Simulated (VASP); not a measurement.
# VSe2 with PBEsol + U: from relaxation to properties, part 12 of 15

What structure does VSe2 take at this level, and what are its properties? The start is a computed cell from the Materials Project.

VASP 6.6.1, plane waves and PAW; the level of theory is named at each step.

So far, largest spin moment in the PAW sphere (μB): step 2 (magnetic order: ferromagnetic) 1.42; step 4 (magnetic order: antiferromagnetic, q = (1/2, 1/2, 1/2)) 1.42; step 5 (magnetic order: antiferromagnetic, q = (1/2, 1/2, 0)) 1.43; step 7 (full relaxation (PBEsol + U)) 1.46; step 13 (volume scan with PBEsol + U, volume scale 0.94) 1.39.

## 14. Volume scan with PBEsol + U, volume scale 0.96

Level of this step: PBEsol, DFT+U (V d 5 eV), spin-polarised from an antiferromagnetic start; plane waves and PAW (V_sv, Se) (VASP).

Input file INCAR:

```
SYSTEM = VSe2
PREC = Accurate
ENCUT = 400
EDIFF = 1E-06
NELM = 100
ISMEAR = 0
SIGMA = 0.05
LREAL = .FALSE.
ALGO = Normal
GGA = PS
NBANDS = 34
ISPIN = 2
MAGMOM = 1.456 -1.456 0.068 -0.068 -0.068 0.068
LDAU = .TRUE.
LDAUTYPE = 2
LDAUL = 2 -1
LDAUU = 5 0
LDAUJ = 0 0
LDAUPRINT = 1
LASPH = .TRUE.
LMAXMIX = 4
LORBIT = 11
LWAVE = .FALSE.
LCHARG = .FALSE.
KPAR = 8
ISIF = 2
```

Input file POSCAR:

```
VSe2
1.0
    6.8587547719     -0.0706490372      0.0348626814
    1.6840967624      2.9169411575      0.0000000000
    3.4606699860     -0.0533913096      6.1071706563
V Se
2 4
Direct
    0.0000000000      0.0000000000      0.0000000000
    0.5000000000      0.0000000000      0.0000000000
    0.7951114579      0.3302464100      0.7492842642
    0.2951114579      0.3302464100      0.7492842642
    0.7048885421      0.6697535900      0.2507157358
    0.2048885421      0.6697535900      0.2507157358
```

Input file KPOINTS:

```
Automatic mesh
0
Gamma
9 9 9
0 0 0
```

The projector-augmented-wave data sets are V_sv and Se (PBE family, release 64).

Run with:

```console
> mpirun -np 8 vasp_std
```

The program printed:

```text
[... set-up lines as in an earlier step ...]
 entering main loop
       N       E                     dE             d eps       ncg     rms          rms(c)
DAV:   1     0.436196219334E+03    0.43620E+03   -0.22004E+04 31912   0.116E+03
DAV:   2    -0.429414342125E-02   -0.43620E+03   -0.41743E+03 31568   0.353E+02
DAV:   3    -0.356289447862E+02   -0.35625E+02   -0.34476E+02 35472   0.913E+01
DAV:   4    -0.365450225104E+02   -0.91608E+00   -0.91200E+00 33564   0.135E+01
DAV:   5    -0.365549405814E+02   -0.99181E-02   -0.99120E-02 33068   0.163E+00    0.294E+01
DAV:   6    -0.395010590279E+02   -0.29461E+01   -0.63116E+01 33492   0.639E+01    0.366E+01
DAV:   7    -0.300942829660E+02    0.94068E+01   -0.71727E+01 32738   0.676E+01    0.123E+01
DAV:   8    -0.293500961605E+02    0.74419E+00   -0.75442E+00 29524   0.138E+01    0.528E+00
DAV:   9    -0.296322049222E+02   -0.28211E+00   -0.23336E+00 30136   0.614E+00    0.317E+00
DAV:  10    -0.298340487465E+02   -0.20184E+00   -0.39920E-01 30640   0.363E+00    0.208E+00
DAV:  11    -0.299526960259E+02   -0.11865E+00   -0.11639E-01 30442   0.242E+00    0.996E-01
DAV:  12    -0.299905757838E+02   -0.37880E-01   -0.30832E-02 30774   0.115E+00    0.639E-01
DAV:  13    -0.300064655404E+02   -0.15890E-01   -0.15612E-02 28862   0.854E-01    0.402E-01
DAV:  14    -0.300120864334E+02   -0.56209E-02   -0.99601E-03 30040   0.636E-01    0.271E-01
DAV:  15    -0.300131456002E+02   -0.10592E-02   -0.13125E-03 31944   0.306E-01    0.123E-01
DAV:  16    -0.300139528854E+02   -0.80729E-03   -0.20390E-03 31816   0.329E-01    0.117E-01
DAV:  17    -0.300143688936E+02   -0.41601E-03   -0.52265E-04 30392   0.219E-01    0.777E-02
DAV:  18    -0.300144910207E+02   -0.12213E-03   -0.21582E-04 30296   0.825E-02    0.642E-02
DAV:  19    -0.300147832508E+02   -0.29223E-03   -0.91890E-04 31128   0.184E-01    0.447E-02
DAV:  20    -0.300150337823E+02   -0.25053E-03   -0.10260E-03 29060   0.183E-01    0.370E-02
DAV:  21    -0.300152138427E+02   -0.18006E-03   -0.89304E-04 29318   0.176E-01    0.297E-02
DAV:  22    -0.300153186423E+02   -0.10480E-03   -0.62593E-04 29176   0.143E-01    0.271E-02
DAV:  23    -0.300153725957E+02   -0.53953E-04   -0.25493E-04 29484   0.936E-02    0.172E-02
DAV:  24    -0.300153937145E+02   -0.21119E-04   -0.16010E-04 30448   0.749E-02    0.854E-03
DAV:  25    -0.300153991859E+02   -0.54714E-05   -0.32948E-05 32394   0.328E-02    0.391E-03
DAV:  26    -0.300154001927E+02   -0.10068E-05   -0.41717E-06 23298   0.121E-02    0.216E-03
DAV:  27    -0.300154003720E+02   -0.17928E-06   -0.95162E-07 16628   0.671E-03
   1 F= -.30015400E+02 E0= -.30014737E+02  d E =-.132628E-02  mag=    -0.0000
```

Wall time 3.3 min (8 MPI ranks of Intel Xeon 6975P-C (Granite Rapids), shared host); peak memory 6.9 GiB; 26 min of CPU time.

OUTCAR, selected parts (step 14):

```text
   ENCUT  =  400.0 eV  29.40 Ry    5.42 a.u.  11.19  5.49 11.45*2*pi/ulx,y,z

   NELECT =      50.0000    total number of electrons

atom =   1  type =  1  l = 2

 onsite density matrix

spin component  1

  0.3531 -0.0657  0.1875 -0.0055 -0.0689
 -0.0657  0.3687 -0.0629 -0.0346 -0.0813
  0.1875 -0.0629  0.7496  0.1089 -0.1083
 -0.0055 -0.0346  0.1089  0.4086 -0.0657
 -0.0689 -0.0813 -0.1083 -0.0657  0.2735

spin component  2

  0.1363 -0.0004 -0.0125 -0.0983 -0.0011
 -0.0004  0.2323 -0.0016  0.0186 -0.0988
 -0.0125 -0.0016  0.0498  0.0028  0.0072
 -0.0983  0.0186  0.0028  0.2109 -0.0004
 -0.0011 -0.0988  0.0072 -0.0004  0.1350

 occupancies and eigenvectors

  o =  0.0447  v =  0.0000  0.0000  0.0000  0.0000  0.0000 -0.3180  0.1062 -0.9056 -0.1839  0.1836      0.0000  0.0000  0.0000  0.0000  0.0000  0.0000  0.0000  0.0000  0.0000  0.0000
  o =  0.0701  v =  0.0000  0.0000  0.0000  0.0000  0.0000  0.6228 -0.2763 -0.4212  0.4786 -0.3596      0.0000  0.0000  0.0000  0.0000  0.0000  0.0000  0.0000  0.0000  0.0000  0.0000
  o =  0.0758  v =  0.0000  0.0000  0.0000  0.0000  0.0000  0.4303  0.4411  0.0000  0.2547  0.7453      0.0000  0.0000  0.0000  0.0000  0.0000  0.0000  0.0000  0.0000  0.0000  0.0000
  o =  0.1588  v = -0.4235 -0.4605  0.0000 -0.2658 -0.7335  0.0000  0.0000  0.0000  0.0000  0.0000      0.0000  0.0000  0.0000  0.0000  0.0000  0.0000  0.0000  0.0000  0.0000  0.0000
  o =  0.2721  v =  0.0000  0.0000  0.0000  0.0000  0.0000  0.5109  0.4029 -0.0502 -0.6979 -0.2950      0.0000  0.0000  0.0000  0.0000  0.0000  0.0000  0.0000  0.0000  0.0000  0.0000
  o =  0.2855  v =  0.7479 -0.1039 -0.4593  0.1800 -0.4318  0.0000  0.0000  0.0000  0.0000  0.0000      0.0000  0.0000  0.0000  0.0000  0.0000  0.0000  0.0000  0.0000  0.0000  0.0000
  o =  0.3016  v =  0.0000  0.0000  0.0000  0.0000  0.0000 -0.2547  0.7453 -0.0000  0.4303 -0.4411      0.0000  0.0000  0.0000  0.0000  0.0000  0.0000  0.0000  0.0000  0.0000  0.0000
  o =  0.3982  v = -0.2645 -0.4703 -0.1486  0.8146  0.1527  0.0000  0.0000  0.0000  0.0000  0.0000      0.0000  0.0000  0.0000  0.0000  0.0000  0.0000  0.0000  0.0000  0.0000  0.0000
  o =  0.4235  v =  0.2658 -0.7335 -0.0000 -0.4235  0.4605  0.0000  0.0000  0.0000  0.0000  0.0000      0.0000  0.0000  0.0000  0.0000  0.0000  0.0000  0.0000  0.0000  0.0000  0.0000
  o =  0.8873  v = -0.3474  0.1343 -0.8758 -0.2326  0.2006  0.0000  0.0000  0.0000  0.0000  0.0000      0.0000  0.0000  0.0000  0.0000  0.0000  0.0000  0.0000  0.0000  0.0000  0.0000

atom =   2  type =  1  l = 2

 onsite density matrix

spin component  1

spin component  2

 occupancies and eigenvectors

  o =  0.0447  v = -0.3180  0.1062 -0.9056 -0.1839  0.1836  0.0000  0.0000  0.0000  0.0000  0.0000      0.0000  0.0000  0.0000  0.0000  0.0000  0.0000  0.0000  0.0000  0.0000  0.0000
  o =  0.0701  v =  0.6228 -0.2763 -0.4212  0.4786 -0.3596  0.0000  0.0000  0.0000  0.0000  0.0000      0.0000  0.0000  0.0000  0.0000  0.0000  0.0000  0.0000  0.0000  0.0000  0.0000
  o =  0.0758  v =  0.4303  0.4411  0.0000  0.2547  0.7453  0.0000  0.0000  0.0000  0.0000  0.0000      0.0000  0.0000  0.0000  0.0000  0.0000  0.0000  0.0000  0.0000  0.0000  0.0000
  o =  0.1588  v =  0.0000  0.0000  0.0000  0.0000  0.0000 -0.4235 -0.4605  0.0000 -0.2658 -0.7335      0.0000  0.0000  0.0000  0.0000  0.0000  0.0000  0.0000  0.0000  0.0000  0.0000
  o =  0.2721  v =  0.5109  0.4029 -0.0502 -0.6979 -0.2950  0.0000  0.0000  0.0000  0.0000  0.0000      0.0000  0.0000  0.0000  0.0000  0.0000  0.0000  0.0000  0.0000  0.0000  0.0000
  o =  0.2855  v =  0.0000  0.0000  0.0000  0.0000  0.0000  0.7479 -0.1039 -0.4593  0.1800 -0.4318      0.0000  0.0000  0.0000  0.0000  0.0000  0.0000  0.0000  0.0000  0.0000  0.0000
  o =  0.3016  v = -0.2547  0.7453 -0.0000  0.4303 -0.4411  0.0000  0.0000  0.0000  0.0000  0.0000      0.0000  0.0000  0.0000  0.0000  0.0000  0.0000  0.0000  0.0000  0.0000  0.0000
  o =  0.3982  v =  0.0000  0.0000  0.0000  0.0000  0.0000 -0.2645 -0.4703 -0.1486  0.8146  0.1527      0.0000  0.0000  0.0000  0.0000  0.0000  0.0000  0.0000  0.0000  0.0000  0.0000
  o =  0.4235  v =  0.0000  0.0000  0.0000  0.0000  0.0000  0.2658 -0.7335 -0.0000 -0.4235  0.4605      0.0000  0.0000  0.0000  0.0000  0.0000  0.0000  0.0000  0.0000  0.0000  0.0000
  o =  0.8873  v =  0.0000  0.0000  0.0000  0.0000  0.0000 -0.3474  0.1343 -0.8758 -0.2326  0.2006      0.0000  0.0000  0.0000  0.0000  0.0000  0.0000  0.0000  0.0000  0.0000  0.0000

 E-fermi :   5.0567

 spin component 1
 k-point     1 :       0.0000    0.0000    0.0000
  band No.  band energies     occupation
    ...
     20       3.3571      1.00000
     21       3.5991      1.00000
     22       4.2642      1.00000
     23       4.3769      1.00000
     24       5.0133      0.89016
     25       5.6059      0.00000
     26       5.7560      0.00000
     27       5.9522      0.00000
     28       6.2925      0.00000
     29       6.7790      0.00000
    ...

 k-point     2 :       0.1111   -0.0000   -0.0000
  band No.  band energies     occupation
    ...
     20       3.2033      1.00000
     21       3.4949      1.00000
     22       4.2417      1.00000
     23       4.4159      1.00000
     24       4.9663      0.99469
     25       5.4020      0.00000
     26       5.4865      0.00000
     27       6.0675      0.00000
     28       6.3509      0.00000
     29       6.8591      0.00000
    ...

  Total        2.7233413      2.8601975      2.8939092      0.1185209      0.0408432     -0.0702081
  in kB       35.6025361     37.3916712     37.8323885      1.5494365      0.5339480     -0.9178386
  external PRESSURE =      36.9421986 kB  Pullay stress =       0.0000000 kB

 POSITION                                       TOTAL-FORCE (eV/Angst)
 -----------------------------------------------------------------------------------
      0.00000      0.00000      0.00000         0.000000      0.000000     -0.000000
      3.42938     -0.03532      0.01743         0.000000      0.000000     -0.000000
      8.60267      0.86713      4.60373         0.019508     -0.011263     -0.430718
      5.17329      0.90245      4.58630         0.019508     -0.011263     -0.430718
      6.83023      1.89045      1.55574        -0.019508      0.011263      0.430718
      3.40085      1.92577      1.53831        -0.019508      0.011263      0.430718
 -----------------------------------------------------------------------------------
    total drift:                                0.000000      0.000000      0.000000

  FREE ENERGIE OF THE ION-ELECTRON SYSTEM (eV)
  ---------------------------------------------------
  free  energy   TOTEN  =       -30.0154003720 eV

  energy  without entropy=      -30.0140740881  energy(sigma->0) =      -30.01473723

 magnetization (x)
# of ion       s       p       d       tot
------------------------------------------
    1        0.012   0.012   1.384   1.408
    2       -0.012  -0.012  -1.384  -1.408
    3        0.002   0.061  -0.002   0.060
    4       -0.002  -0.061   0.002  -0.060
    5       -0.002  -0.061   0.002  -0.060
    6        0.002   0.061  -0.002   0.060
--------------------------------------------------
tot          0.000   0.000   0.000   0.000

[... 3 parts as in an earlier step ...]

[... 13 further parts left out ...]
```

This step gave:

| Item | Value |
| --- | --- |
| SCF cycles | 27 |
| free energy (TOTEN) | -30.02 eV |
| energy at zero smearing | -30.01 eV |
| Fermi energy | 5.057 eV |
| pressure | 3.694 GPa |

Force by atom:

```csv
atom,x (eV/Å),y (eV/Å),z (eV/Å),size
V1,0.000,0.000,0.000,0.000
V2,0.000,0.000,0.000,0.000
Se3,0.020,-0.011,-0.431,0.431
Se4,0.020,-0.011,-0.431,0.431
Se5,-0.020,0.011,0.431,0.431
Se6,-0.020,0.011,0.431,0.431
```

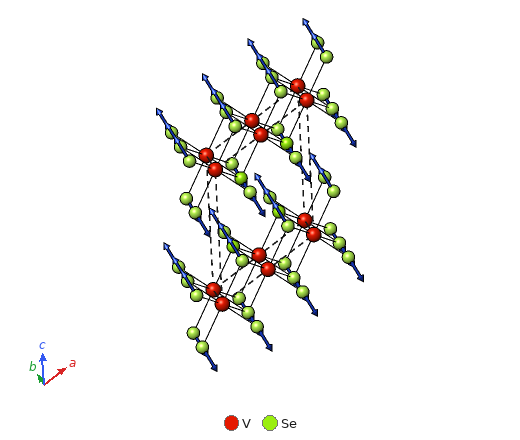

Force as arrows, the longest 0.431 eV/Å. Some periodic images of atoms are drawn too.

The pressure falls from 5.84 to 3.69 GPa.

## 15. Volume scan with PBEsol + U, volume scale 0.98

INCAR is that of step 14.

Changes to POSCAR since step 14:

```diff
@@ -2,5 +2,5 @@
 1.0
-    6.8587547719     -0.0706490372      0.0348626814
-    1.6840967624      2.9169411575      0.0000000000
-    3.4606699860     -0.0533913096      6.1071706563
+    6.9060580238     -0.0711362873      0.0351031213
+    1.6957115899      2.9370586288      0.0000000000
+    3.4845374298     -0.0537595372      6.1492904056
 V Se
```

KPOINTS is that of step 14.

Run with:

```console
> mpirun -np 8 vasp_std
```

The program printed:

```text
[... set-up lines as in an earlier step ...]
 entering main loop
       N       E                     dE             d eps       ncg     rms          rms(c)
DAV:   1     0.431981211990E+03    0.43198E+03   -0.21993E+04 32104   0.116E+03
DAV:   2    -0.545282673213E+00   -0.43253E+03   -0.41373E+03 31632   0.350E+02
DAV:   3    -0.358713791900E+02   -0.35326E+02   -0.34202E+02 35534   0.905E+01
DAV:   4    -0.367759305774E+02   -0.90455E+00   -0.90130E+00 33668   0.134E+01
[...]
DAV:  25    -0.300648449891E+02   -0.89940E-05   -0.76442E-05 31432   0.523E-02    0.501E-03
DAV:  26    -0.300648473345E+02   -0.23454E-05   -0.16540E-05 29284   0.242E-02    0.338E-03
DAV:  27    -0.300648479943E+02   -0.65981E-06   -0.11860E-06 19968   0.770E-03
   1 F= -.30064848E+02 E0= -.30064165E+02  d E =-.136500E-02  mag=     0.0000
```

It took 3.7 min on 8 MPI ranks; peak memory 7 GiB; 30 min of CPU time.

From OUTCAR (step 15):

```text
  Total        1.3458714      1.3990703      1.3970138      0.0460716      0.0189268     -0.0322620
  in kB       17.2356463     17.9169281     17.8905918      0.5900073      0.2423825     -0.4131572
  external PRESSURE =      17.6810554 kB  Pullay stress =       0.0000000 kB

 POSITION                                       TOTAL-FORCE (eV/Angst)
 -----------------------------------------------------------------------------------
      0.00000      0.00000      0.00000         0.000000     -0.000000      0.000000
      3.45303     -0.03557      0.01755         0.000000     -0.000000      0.000000
      8.66200      0.87311      4.63548         0.013122     -0.007576     -0.208274
      5.20897      0.90868      4.61793         0.013122     -0.007576     -0.208274
      6.87734      1.90348      1.56647        -0.013122      0.007576      0.208274
      3.42431      1.93905      1.54892        -0.013122      0.007576      0.208274
 -----------------------------------------------------------------------------------
    total drift:                                0.000000      0.000000      0.000000

  FREE ENERGIE OF THE ION-ELECTRON SYSTEM (eV)
  ---------------------------------------------------
  free  energy   TOTEN  =       -30.0648479943 eV

  energy  without entropy=      -30.0634829911  energy(sigma->0) =      -30.06416549

 magnetization (x)
# of ion       s       p       d       tot
------------------------------------------
    1        0.013   0.012   1.406   1.432
    2       -0.013  -0.012  -1.406  -1.432
    3        0.002   0.064  -0.002   0.064
    4       -0.002  -0.064   0.002  -0.064
    5       -0.002  -0.064   0.002  -0.064
    6        0.002   0.064  -0.002   0.064
--------------------------------------------------
tot          0.000   0.000  -0.000  -0.000

[... 1 part as in an earlier step ...]

[... 2 further parts left out ...]
[key lines of the parts left out:]
E-fermi :   4.8263
```

The pressure falls from 3.69 to 1.77 GPa.

The run ends at a pressure of 1.77 GPa, with forces up to 0.21 eV/Å.

## 16. Volume scan with PBEsol + U, volume scale 1

INCAR is that of step 15.

Changes to POSCAR since step 15:

```diff
@@ -2,5 +2,5 @@
 1.0
-    6.9060580238     -0.0711362873      0.0351031213
-    1.6957115899      2.9370586288      0.0000000000
-    3.4845374298     -0.0537595372      6.1492904056
+    6.9527219935     -0.0716169525      0.0353403117
+    1.7071694482      2.9569042215      0.0000000000
+    3.5080823158     -0.0541227883      6.1908409255
 V Se
```

KPOINTS is that of step 15.

Run with:

```console
> mpirun -np 8 vasp_std
```

The program printed:

```text
[... set-up lines as in an earlier step ...]
 entering main loop
       N       E                     dE             d eps       ncg     rms          rms(c)
DAV:   1     0.429335731566E+03    0.42934E+03   -0.21947E+04 32184   0.115E+03
DAV:   2    -0.865669134491E-01   -0.42942E+03   -0.41110E+03 31728   0.348E+02
DAV:   3    -0.360273911144E+02   -0.35941E+02   -0.34789E+02 35858   0.902E+01
DAV:   4    -0.369724644632E+02   -0.94507E+00   -0.93855E+00 33782   0.134E+01
[...]
DAV:  26    -0.300848916092E+02   -0.56611E-05   -0.46207E-05 32450   0.404E-02    0.478E-03
DAV:  27    -0.300848933797E+02   -0.17705E-05   -0.20826E-06 23352   0.102E-02    0.200E-03
DAV:  28    -0.300848935908E+02   -0.21111E-06   -0.99656E-07 15940   0.756E-03
   1 F= -.30084894E+02 E0= -.30084201E+02  d E =-.138555E-02  mag=     0.0000
```

Elapsed: 3.9 min, on 8 MPI ranks; peak memory 7.1 GiB; 31 min of CPU time.

From OUTCAR (step 16):

```text
  Total        0.0461846      0.0303964     -0.0088640     -0.0136729     -0.0006288      0.0015910
  in kB        0.5796248      0.3814805     -0.1112451     -0.1715980     -0.0078921      0.0199672
  external PRESSURE =       0.2832867 kB  Pullay stress =       0.0000000 kB

 POSITION                                       TOTAL-FORCE (eV/Angst)
 -----------------------------------------------------------------------------------
      0.00000      0.00000      0.00000         0.000000     -0.000000      0.000000
      3.47636     -0.03581      0.01767         0.000000     -0.000000     -0.000000
      8.72053      0.87901      4.66680         0.007151     -0.004128     -0.002817
      5.24417      0.91482      4.64913         0.007151     -0.004128     -0.002817
      6.92381      1.91635      1.57705        -0.007151      0.004128      0.002817
      3.44745      1.95215      1.55938        -0.007151      0.004128      0.002817
 -----------------------------------------------------------------------------------
    total drift:                                0.000000      0.000000      0.000000

  FREE ENERGIE OF THE ION-ELECTRON SYSTEM (eV)
  ---------------------------------------------------
  free  energy   TOTEN  =       -30.0848935908 eV

  energy  without entropy=      -30.0835080388  energy(sigma->0) =      -30.08420081

[... 3 parts as in an earlier step ...]

[... 1 further part left out ...]
[key lines of the parts left out:]
E-fermi :   4.6065
```

The pressure falls from 1.77 to 0.03 GPa.

The run ends at a pressure of 0.03 GPa, with forces up to 0.0087 eV/Å.

## 17. Volume scan with PBEsol + U, volume scale 1.02

INCAR is that of step 16.

Changes to POSCAR since step 16:

```diff
@@ -2,5 +2,5 @@
 1.0
-    6.9527219935     -0.0716169525      0.0353403117
-    1.7071694482      2.9569042215      0.0000000000
-    3.5080823158     -0.0541227883      6.1908409255
+    6.9987678519     -0.0720912508      0.0355743603
+    1.7184755356      2.9764869394      0.0000000000
+    3.5313153261     -0.0544812278      6.2318410669
 V Se
```

KPOINTS is that of step 16.

Run with:

```console
> mpirun -np 8 vasp_std
```

The program printed:

```text
[... set-up lines as in an earlier step ...]
 entering main loop
       N       E                     dE             d eps       ncg     rms          rms(c)
DAV:   1     0.426540423723E+03    0.42654E+03   -0.21885E+04 32112   0.115E+03
DAV:   2    -0.259761715977E+00   -0.42680E+03   -0.40836E+03 31792   0.346E+02
DAV:   3    -0.361621637189E+02   -0.35902E+02   -0.34788E+02 35924   0.898E+01
DAV:   4    -0.371381843413E+02   -0.97602E+00   -0.97099E+00 33738   0.136E+01
[...]
DAV:  26    -0.300786097135E+02   -0.12934E-04   -0.87845E-05 32400   0.562E-02    0.630E-03
DAV:  27    -0.300786136848E+02   -0.39713E-05   -0.93853E-06 29240   0.213E-02    0.323E-03
DAV:  28    -0.300786143383E+02   -0.65356E-06   -0.23862E-06 22624   0.999E-03
   1 F= -.30078614E+02 E0= -.30077927E+02  d E =-.137491E-02  mag=    -0.0000
```

It took 3.9 min on 8 MPI ranks; peak memory 7.2 GiB; 31 min of CPU time.

OUTCAR, selected parts (step 17):

```text
  Total       -1.1708526     -1.2448228     -1.3223005     -0.0640601     -0.0188762      0.0331752
  in kB      -14.4062898    -15.3164270    -16.2697197     -0.7882019     -0.2322548      0.4081908
  external PRESSURE =     -15.3308122 kB  Pullay stress =       0.0000000 kB

 POSITION                                       TOTAL-FORCE (eV/Angst)
 -----------------------------------------------------------------------------------
      0.00000      0.00000      0.00000        -0.000000      0.000000      0.000000
      3.49938     -0.03605      0.01779         0.000000      0.000000      0.000000
      8.77828      0.88483      4.69771         0.001971     -0.001138      0.188011
      5.27890      0.92088      4.67992         0.001971     -0.001138      0.188011
      6.96966      1.92904      1.58750        -0.001971      0.001138     -0.188011
      3.47028      1.96508      1.56971        -0.001971      0.001138     -0.188011
 -----------------------------------------------------------------------------------
    total drift:                                0.000000      0.000000      0.000000

  FREE ENERGIE OF THE ION-ELECTRON SYSTEM (eV)
  ---------------------------------------------------
  free  energy   TOTEN  =       -30.0786143383 eV

  energy  without entropy=      -30.0772394330  energy(sigma->0) =      -30.07792689

 magnetization (x)
# of ion       s       p       d       tot
------------------------------------------
    1        0.014   0.012   1.454   1.480
    2       -0.014  -0.012  -1.454  -1.480
    3        0.002   0.072  -0.002   0.072
    4       -0.002  -0.072   0.002  -0.072
    5       -0.002  -0.072   0.002  -0.072
    6        0.002   0.072  -0.002   0.072
--------------------------------------------------
tot          0.000   0.000  -0.000  -0.000

[... 1 part as in an earlier step ...]

[... 2 further parts left out ...]
[key lines of the parts left out:]
E-fermi :   4.3966
```

The pressure falls from 0.03 to -1.53 GPa.

The run ends at a pressure of -1.53 GPa, with forces up to 0.19 eV/Å.

(Part 12 of 15 ends here.)

[Lines on the potential files, build, host, timing and source positions are cut from VASP's logs without a mark.]

[Logs are printed without paths, hosts, clocks, repeated set-up lines and the standing remarks that a program may print on its own settings, such as how far it seeks lower states.]

[Hosts, paths, dates, database ids (printed as entryN), source tags and the programs' standing remarks are cut or masked in the printed files.]

[A measured line is paired with the nearest computed mode of its activity, which favours agreement.]

[In band tables of VASP the shares of atoms and orbitals are scaled to a sum of 1 inside the atoms' spheres.]
